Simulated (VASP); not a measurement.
# Bands of ZrS₂ along high-symmetry lines

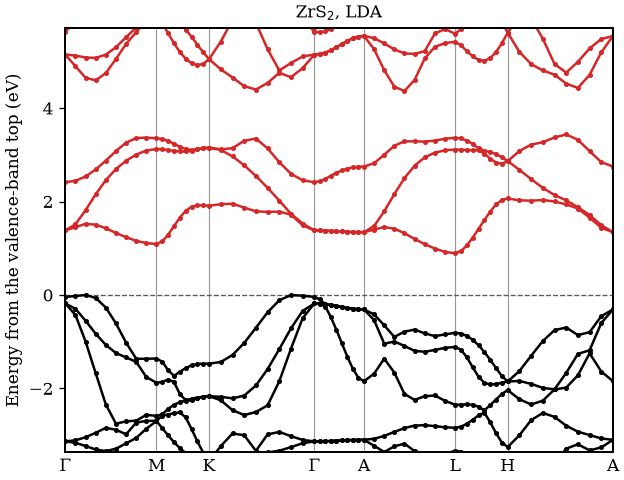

ZrS₂, trigonal, space group P3̄m1 (No. 164), a = 3.661 Å and c = 5.827 Å. The plot shows bands taken from an LDA calculation by VASP (a plane-wave cutoff of 350 eV and 8 × 8 × 4 k-points). Dots are the computed points. Zero is the top of the valence band.

On the lines shown, the highest filled state is between Γ and M (about 22 % of the way from Γ), the lowest empty one at L. That makes an indirect gap of 0.89 eV. Vertical transitions start at 1.42 eV, at Γ. Another maximum, between Γ and K (about 22 % of the way from Γ), lies only 1 meV lower. Gaps from LDA tend to fall short of measured ones, often by a third or more.

| point | highest filled (eV) | lowest empty (eV) | difference (eV) |
| --- | --- | --- | --- |
| Γ | −0.04 | 1.38 | 1.42 |
| M | −1.36 | 1.09 | 2.45 |
| K | −1.47 | 1.91 | 3.38 |
| A | −0.31 | 1.34 | 1.65 |
| L | −0.81 | 0.89 | 1.70 |
| H | −1.85 | 2.06 | 3.92 |

Measured cost: 6.8 s on 4 MPI ranks of Intel Xeon 6975P-C (Granite Rapids), shared host (VASP, SCF and bands, LDA, ZrS2, 3 atoms, k-mesh 8×8×4, cutoff 350 eV).
